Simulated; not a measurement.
# Magnetic order of GdIn against temperature

GdIn (space group Pm3̄m, No. 221), with a = 3.830 Å. Exchange couplings were computed with LDA+U (a plane-wave cutoff of 420 eV and 10 × 10 × 5 k-points for the magnetic cell of 4 atoms), with U = 6 eV on Gd f, in the antiferromagnetic state. A classical Heisenberg model with these couplings (pairs out to 10.8 Å, 512 spins in a periodic cell) was then sampled by Monte Carlo. The order parameter is 1 when all spins follow the pattern of the state that the couplings come from.

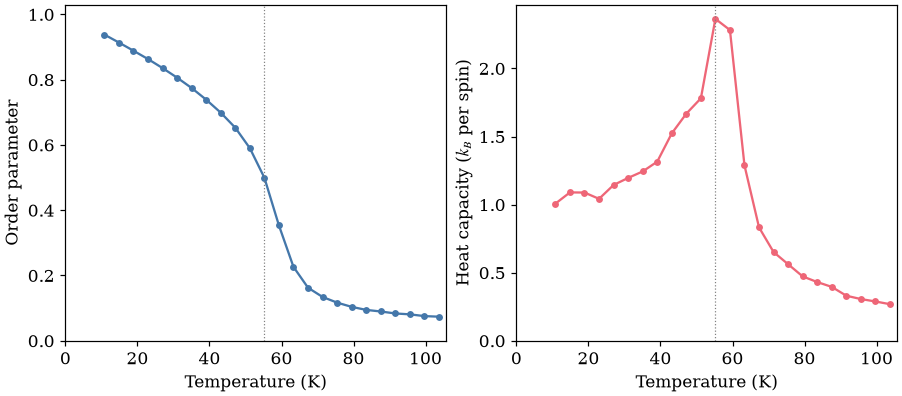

The heat capacity is highest at 55 K, where the order parameter also falls through one half. Mean-field theory with the same couplings gives 90 K, 63 % more: it leaves out fluctuations, and the small cell moves the peak down by a few per cent too. This is the order of the calculation; it isn't set against experiment here.

Run time: 6.6 min on 4 threads of Arm Neoverse V2, shared host (SCF, exchange couplings and bands, from a saved state, LDA+U, spin-polarised, GdIn, 4 atoms, k-mesh 10×10×5, cutoff 420 eV). The earlier runs whose files it reads are not counted.
